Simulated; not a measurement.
# CHNSi+ (quartet): one geometry, many settings

What do other methods and options give for CHNSi+ (quartet) at this geometry, and how long do they take?

Program: an electronic-structure code, Gaussian basis. Level of theory: the settings change from run to run. These are calculated values, not measurements.

29 further runs of the same task are left out: 12 that didn't finish, 17 set aside as unsound or not needed.

**1. The geometry**

The geometry is a PBE0/def2-TZVP stationary point (not a proven minimum) of the parent state, kept for this charge and spin.

4 atoms, charge 1, spin multiplicity 4.

Atoms are counted from 1 here; the program's logs count them from 0.

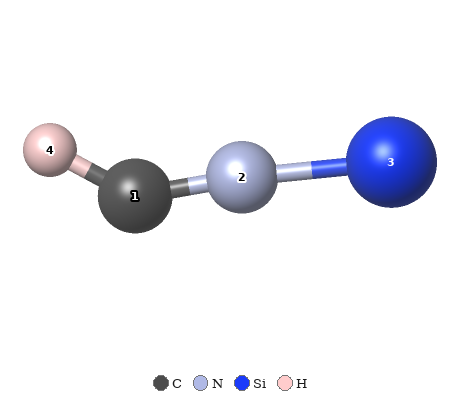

The geometry (carbon dark grey, nitrogen light blue, silicon blue, hydrogen pink); atoms are numbered from 1 in the order of the file.

Coordinates:

```xyz
4
CHNSi
C     0.00000   -0.20374    0.79744
N    -0.00001   -0.10376   -0.40886
Si    0.00000   -0.08703   -2.08565
H     0.00000    0.39453    1.69707
```

**2. CCSD on UHF/cc-pVDZ**

Input file in.yaml:

```yaml
crystal:
  periodic: [false, false, false]
  atoms:
    - {symbol: C, position_ang: [0.000003, -0.203741, 0.797438]}
    - {symbol: N, position_ang: [-0.000006, -0.103756, -0.408858]}
    - {symbol: Si, position_ang: [0.000001, -0.087034, -2.085648]}
    - {symbol: H, position_ang: [0.000003, 0.394532, 1.697068]}
basis:
  gaussian: {orbitals: cc-pVDZ}
total_charge: 1
magnetization: {spin_polarized: true, initial_magnetization: 3}
correlation: {method: ccsd, electrons: valence}
accuracy: high
scf: {lower_state_search: off}
```

Launch:

```
$ dft run in.yaml --threads 1 --pin off --events-out ev --progress --plain --max-ram 2393MiB
```

Output, shortened:

```text
Functional definition: HF
  name "HF"
  cite "Fock, Z. Phys. 61, 126 (1930) doi:10.1007/BF01340294"
  parent pbe
[...]
1049 factors; integrals over basis functions are off by at most 3.6e-9 eV
[...]
mean field -10379.05729871 eV, -381.4233205498 hartree, gradient 3.1e-8 eV, S^2 4.145463; 0 other end points of the search recorded, 0 dependent functions left out
7 core orbitals not correlated: weight in the atoms' cores, before any rotation towards them, 1.000 or more for the frozen orbitals, at most 0.000 for the correlated occupied ones
reference -10379.05729871 eV, -381.4233205498 hartree; 8, 5 occupied and 36, 39 virtual orbitals, 1049 factors
second order -7.57617167 eV of doubles, -0.00000000 eV of singles
cycle   1  -7.87881031 eV  change   -3.0e-1 eV  update   1.1e-1
[...]
cycle  30  -8.71526991 eV  change  -1.0e-10 eV  update  6.0e-10
Total energy: -10387.77256861 eV, -381.7436008114 hartree
Checks for a lower state left out: stability, starts, cluster_reference, orbital_swaps, neighbouring_geometries, increment
```

Run time: 9 s. Hardware: 1 thread of Intel Xeon at 2.50GHz, shared host.

From the report: ⟨S²⟩ of the determinant 4.145 (pure quartet: 3.75); correlation -8.7153 eV; T1 0.055; largest double amplitude 0.07.

**3. HF/STO-3G**

Input file in.yaml:

```yaml
crystal:
  periodic: [false, false, false]
  atoms:
    - {symbol: C, position_ang: [0.000003, -0.203741, 0.797438]}
    - {symbol: N, position_ang: [-0.000006, -0.103756, -0.408858]}
    - {symbol: Si, position_ang: [0.000001, -0.087034, -2.085648]}
    - {symbol: H, position_ang: [0.000003, 0.394532, 1.697068]}
basis:
  gaussian: {orbitals: STO-3G}
total_charge: 1
magnetization: {spin_polarized: false, initial_magnetization: 3}
hamiltonian: {xc: hf}
output: {forces: true, orbitals: {seedname: orbitals}}
```

The command is unchanged.

Output, shortened:

```text
Functional definition: HF
  name "HF"
  cite "Fock, Z. Phys. 61, 126 (1930) doi:10.1007/BF01340294"
  parent pbe
[...]
238 factors; integrals over basis functions are off by at most 3.0e-5 eV
[...]
mean field -10257.28923463 eV, -376.9484267325 hartree, gradient 1.7e-5 eV, S^2 3.750000; 2 other end points of the search recorded, 0 dependent functions left out
[...]
reference -10257.28923463 eV, -376.9484267325 hartree; 15, 12 occupied and 5, 8 virtual orbitals, 238 factors
Total energy: -10257.28923463 eV, -376.9484267325 hartree
Atom 0 at     0.000003    -0.203741     0.797438 Å, force    -0.000077     1.980410    -7.112493 eV/Å
Atom 1 at    -0.000006    -0.103756    -0.408858 Å, force     0.000076    -1.300053     7.186645 eV/Å
Atom 2 at     0.000001    -0.087034    -2.085648 Å, force    -0.000008    -0.123436    -1.555221 eV/Å
Atom 3 at     0.000003     0.394532     1.697068 Å, force     0.000009    -0.556922     1.481069 eV/Å
Dipole moment:     0.000003     0.099978     0.063361 e Å
```

It took 0.91 s on 1 thread of Intel Xeon at 2.50GHz, shared host.

**4. CCSD on UHF/cc-pVDZ**

in.yaml: that of step 3 with these lines changed.

```diff
@@ -8,6 +8,6 @@
 basis:
-  gaussian: {orbitals: STO-3G}
+  gaussian: {orbitals: cc-pVDZ, fitting: {mean_field: def2-universal-jkfit}}
 total_charge: 1
-magnetization: {spin_polarized: false, initial_magnetization: 3}
-hamiltonian: {xc: hf}
-output: {forces: true, orbitals: {seedname: orbitals}}
+magnetization: {spin_polarized: true, initial_magnetization: 3}
+correlation: {method: ccsd, electrons: outside_noble_gas}
+output: {forces: true}
```

The command is unchanged.

Output, shortened:

```text
Functional definition: HF
  name "HF"
  cite "Fock, Z. Phys. 61, 126 (1930) doi:10.1007/BF01340294"
  parent pbe
[...]
298 factors; integrals over basis functions are off by at most 2.3e-1 eV
[...]
mean field -10379.05608555 eV, -381.4232759672 hartree, gradient 2.4e-6 eV, S^2 4.145525; 8 other end points of the search recorded, 0 dependent functions left out
determinant -10379.05608555 eV, -381.4232759672 hartree, with singles and doubles -10387.76347591 eV, -381.7432666606 hartree
determinant -10377.15525915 eV, -381.3534218853 hartree, with singles and doubles -10385.57092818 eV, -381.6626920178 hartree
determinant -10377.03987185 eV, -381.3491814802 hartree, with singles and doubles -10386.18279888 eV, -381.6851778514 hartree
determinant -10376.84543270 eV, -381.3420359733 hartree, with singles and doubles -10385.16300314 eV, -381.6477010489 hartree
[...]
7 core orbitals not correlated: weight in the atoms' cores, before any rotation towards them, 1.000 or more for the frozen orbitals, at most 0.000 for the correlated occupied ones
reference -10379.05608555 eV, -381.4232759672 hartree; 8, 5 occupied and 36, 39 virtual orbitals, 298 factors
second order -7.57618891 eV of doubles, -0.00000000 eV of singles
cycle   1  -8.70905371 eV  change   -1.7e-3 eV  update   3.8e-3
[...]
cycle  13  -8.71603646 eV  change    7.5e-7 eV  update   8.4e-7
[...]
Total energy: -10387.77212201 eV, -381.7435843991 hartree
Atom 0 at     0.000003    -0.203741     0.797438 Å, force    -0.000034     0.805944    -2.601658 eV/Å
Atom 1 at    -0.000006    -0.103756    -0.408858 Å, force     0.000038    -0.516646     2.888607 eV/Å
Atom 2 at     0.000001    -0.087034    -2.085648 Å, force    -0.000007    -0.087470    -1.197545 eV/Å
Atom 3 at     0.000003     0.394532     1.697068 Å, force     0.000003    -0.201828     0.910596 eV/Å
Dipole moment:     0.000003     0.106727     0.108031 e Å
```

Wall time 23 s (1 thread of Intel Xeon at 2.50GHz, shared host).

From the report: ⟨S²⟩ of the determinant 4.146 (pure quartet: 3.75); correlation -8.7160 eV; T1 0.055; largest double amplitude 0.07.

**5. BCCD on ROHF/cc-pVDZ**

Input file in.yaml:

```yaml
crystal:
  periodic: [false, false, false]
  atoms:
    - {symbol: C, position_ang: [0.000003, -0.203741, 0.797438]}
    - {symbol: N, position_ang: [-0.000006, -0.103756, -0.408858]}
    - {symbol: Si, position_ang: [0.000001, -0.087034, -2.085648]}
    - {symbol: H, position_ang: [0.000003, 0.394532, 1.697068]}
basis:
  gaussian: {orbitals: cc-pVDZ}
total_charge: 1
magnetization: {spin_polarized: false, initial_magnetization: 3}
correlation: {method: bccd, electrons: valence}
output: {forces: true}
```

The command is unchanged.

Output, shortened:

```text
Functional definition: HF
  name "HF"
  cite "Fock, Z. Phys. 61, 126 (1930) doi:10.1007/BF01340294"
  parent pbe
[...]
498 factors; integrals over basis functions are off by at most 1.2e-3 eV
[...]
mean field -10378.41371617 eV, -381.3996693277 hartree, gradient 2.0e-6 eV, S^2 3.750000; 8 other end points of the search recorded, 0 dependent functions left out
[...]
determinant -10378.41371617 eV, -381.3996693277 hartree, with singles and doubles -10387.73797759 eV, -381.7423296147 hartree
determinant -10376.74661901 eV, -381.3384046371 hartree, with singles and doubles -10385.54580955 eV, -381.6617689253 hartree
determinant -10376.69135344 eV, -381.3363736650 hartree, with singles and doubles -10385.15542509 eV, -381.6474225608 hartree
determinant -10376.56571980 eV, -381.3317567139 hartree, with singles and doubles -10386.19561442 eV, -381.6856488139 hartree
[...]
7 core orbitals not correlated: weight in the atoms' cores, before any rotation towards them, 1.000 or more for the frozen orbitals, at most 0.000 for the correlated occupied ones
reference -10378.41371617 eV, -381.3996693277 hartree; 8, 5 occupied and 36, 39 virtual orbitals, 498 factors
second order -8.86453188 eV of doubles, -0.05473266 eV of singles
cycle   1  -9.30486528 eV  change    1.9e-2 eV  update   2.9e-2
[...]
cycle  16  -9.31298202 eV  change   -6.6e-7 eV  update   1.1e-6
[...]
Total energy: -10387.72669819 eV, -381.7419151044 hartree
Atom 0 at     0.000003    -0.203741     0.797438 Å, force    -0.000036     0.830955    -2.770903 eV/Å
Atom 1 at    -0.000006    -0.103756    -0.408858 Å, force     0.000040    -0.537706     3.052972 eV/Å
Atom 2 at     0.000001    -0.087034    -2.085648 Å, force    -0.000007    -0.086760    -1.197155 eV/Å
Atom 3 at     0.000003     0.394532     1.697068 Å, force     0.000003    -0.206489     0.915085 eV/Å
Dipole moment:     0.000003     0.107050     0.106969 e Å
```

Wall time 34 s (1 thread of Intel Xeon at 2.50GHz, shared host).

From the report: correlation -9.3130 eV; largest double amplitude 0.07.

**6. CCSD(T)/cc-pVDZ**

in.yaml: that of step 5 with these lines changed.

```diff
@@ -10,4 +10,6 @@
 total_charge: 1
-magnetization: {spin_polarized: false, initial_magnetization: 3}
-correlation: {method: bccd, electrons: valence}
+magnetization: {spin_polarized: true, initial_magnetization: 3}
+hamiltonian: {xc: {name: B3LYP}}
+correlation: {method: ccsd_t, electrons: all}
+scf: {lower_state_search: light}
 output: {forces: true}
```

Same command.

Output, shortened:

```text
Functional definition: B3LYP
  name "B3LYP"
  cite "Stephens, Devlin, Chabalowski & Frisch, J. Phys. Chem. 98, 11623 (1994) doi:10.1021/j100096a001"
  cite "Becke, Phys. Rev. A 38, 3098 (1988) doi:10.1103/PhysRevA.38.3098"
  cite "Lee, Yang & Parr, Phys. Rev. B 37, 785 (1988) doi:10.1103/PhysRevB.37.785"
  cite "Vosko, Wilk & Nusair, Can. J. Phys. 58, 1200 (1980) doi:10.1139/p80-159"
[...]
498 factors; integrals over basis functions are off by at most 1.2e-3 eV
[...]
mean field -10407.70014957 eV, -382.4759259043 hartree, gradient 2.9e-6 eV, S^2 3.785852; 1 other end points of the search recorded, 0 dependent functions left out
reference -10378.07750865 eV, -381.3873139292 hartree; 15, 12 occupied and 36, 39 virtual orbitals, 498 factors
second order -9.54919779 eV of doubles, -0.50324984 eV of singles
cycle   1  -9.39623932 eV  change    6.5e-1 eV  update   1.1e-1
[...]
cycle  17  -9.91639048 eV  change    2.7e-7 eV  update   9.9e-7
perturbative correction -0.46876467 eV, -0.0172267839 hartree
[...]
Total energy: -10388.46266380 eV, -381.7689613418 hartree
Atom 0 at     0.000003    -0.203741     0.797438 Å, force    -0.000030     0.694699    -2.105500 eV/Å
Atom 1 at    -0.000006    -0.103756    -0.408858 Å, force     0.000034    -0.440476     2.477994 eV/Å
Atom 2 at     0.000001    -0.087034    -2.085648 Å, force    -0.000007    -0.090662    -1.288869 eV/Å
Atom 3 at     0.000003     0.394532     1.697068 Å, force     0.000003    -0.163562     0.916375 eV/Å
Dipole moment:     0.000003     0.107183     0.101761 e Å
```

Wall time 72 s (1 thread of Intel Xeon at 2.50GHz, shared host); peak memory 0.32 GiB.

From the report: ⟨S²⟩ of the determinant 3.786 (pure quartet: 3.75); correlation -10.3852 eV; T1 0.018; largest double amplitude 0.07. The orbitals are Kohn-Sham ones, so correlation energy and T1 don't compare with those on Hartree-Fock orbitals.

**7. All runs side by side**

Where basis and cores are those of an earlier UCCSDT(Q)/cc-pVDZ run (-10388.2590 eV), and the state is the same kind, the miss against it is given.

| level | correlated | functions | energy (eV) | from UCCSDT(Q) (meV) | time |
| --- | --- | --- | --- | --- | --- |
| CCSD on UHF/cc-pVDZ | valence | 51 | -10387.7726 | 486.5 | 9 s |
| HF/STO-3G |  | 20 | -10257.2892 |  | 0.91 s |
| CCSD on UHF/cc-pVDZ | outside noble gas | 51 | -10387.7721 | 486.9 | 23 s |
| BCCD on ROHF/cc-pVDZ | valence | 51 | -10387.7267 | 532.3 | 34 s |
| CCSD(T)/cc-pVDZ (on B3LYP orbitals) | all | 51 | -10388.4627 |  | 72 s |

**8. What came out**

| quantity | value |
| --- | --- |
| runs | 5 |
| quickest | HF/STO-3G, 0.91 s |
| slowest | CCSD(T)/cc-pVDZ (on B3LYP orbitals), 72 s |

What this shows: Total energies in different bases, with other cores or another treatment of relativity can't be set against each other. CCSD(T)/cc-pVDZ (on B3LYP orbitals) took 79 times as long as HF/STO-3G; the jobs differ in more than the method. Among the correlated runs with a miss given, it spans +486 to +532 meV.
